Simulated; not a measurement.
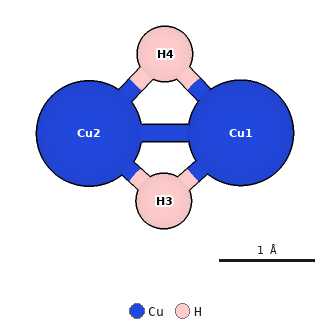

Fig. 1: The structure (ball-and-stick view, seen on its broad side; atoms are numbered from 1 in the order of the input). Sticks mark near contacts.

**Run report: Cu2H2 (charge +1), single-point calculation**

- system: Cu2H2, charge +1, multiplicity 2
- method: UKS wB97/6-31G*

Some settings of this run were made unusual or wrong on purpose. The geometry was changed on purpose from one at this level: r2SCAN-D4/def2-TZVP.

What the program printed:
```
Functional definition: wB97
  name "wB97"
  cite "Chai & Head-Gordon, J. Chem. Phys. 128, 084106 (2008) doi:10.1063/1.2834918"
  cite "Becke, J. Chem. Phys. 107, 8554 (1997) doi:10.1063/1.475007"
  parameter omega = 0.4/bohr
  parameter cx1 = 1.13116
  parameter cx2 = -2.74915
  parameter cx3 = 12.0900
  parameter cx4 = -5.71642
  parameter css1 = -2.55352
  parameter css2 = 11.8926
  parameter css3 = -26.9452
  parameter css4 = 17.0927
  parameter cos1 = 3.99051
  parameter cos2 = -17.0066
  parameter cos3 = 1.07292
  parameter cos4 = 8.88211
  # The coefficients of nought are those of the uniform gas.
  exchange = spin_sum(e_x_unif_sr(omega)*poly(b97_u_x, 1, cx1, cx2, cx3, cx4)) + exact_x_lr(omega)
  correlation = spin_sum(e_c_pw_same_spin*poly(b97_u_same, 1, css1, css2, css3, css4))
      + integral(e_c_pw_opposite_spin*poly(b97_u_opposite, 1, cos1, cos2, cos3, cos4))
820 factors; their error is unknown
140 factors; integrals over basis functions are off by at most 9.9e-4 eV
mean field evaluation 1: about -89263.0005 eV, gradient 9.5e1 eV
mean field evaluation 2: about -89169.8936 eV, gradient 2.4e2 eV
mean field evaluation 4: about -89281.5312 eV, gradient 6.4e0 eV
mean field evaluation 8: about -89281.6171 eV, gradient 1.4e-1 eV
mean field evaluation 16: about -89281.6094 eV, gradient 2.7e-4 eV
mean field -89281.60941301 eV, -3281.0386286798 hartree, gradient 3.9e-5 eV, S^2 0.751814; 0 other end points of the search recorded, 0 dependent functions left out
reference -89281.60940421 eV, -3281.0386283564 hartree; 30, 29 occupied and 46, 47 virtual orbitals, 820 factors
Total energy: -89281.60940421 eV, -3281.0386283564 hartree
```

This output came from the following input.

The input:
```yaml
crystal:
  periodic: [false, false, false]
  atoms:
    - {symbol: Cu, position_ang: [-0.605056, -0.176981, 0.498467]}
    - {symbol: Cu, position_ang: [0.604933, 0.177071, -0.498051]}
    - {symbol: H, position_ang: [0.062521, 0.651406, 0.295366]}
    - {symbol: H, position_ang: [-0.053484, -0.760064, -0.345003]}
basis:
  gaussian: {orbitals: "6-31G*"}
total_charge: 1
magnetization: {spin_polarized: true, initial_magnetization: 1}
hamiltonian: {xc: {name: wB97}}
```

Command:
```bash
dft run in.yaml --threads 2 --pin off --events-out ev --progress --plain --max-ram 4352MiB
```

What the run reported:

```tsv
quantity	value
outcome	converged
total energy	−89281.6094 eV
⟨S²⟩	0.752
SCF solution under orbital rotations	stable
hardware	2 threads of Arm Neoverse V2, 23 GiB of memory available, shared host
wall time	6 s (CPU time 11 s)
peak memory	0.26 GiB
```

What went wrong:

A setting was made wrong on purpose: squeeze. The program still converged; that alone doesn't make its numbers results for the intended system.
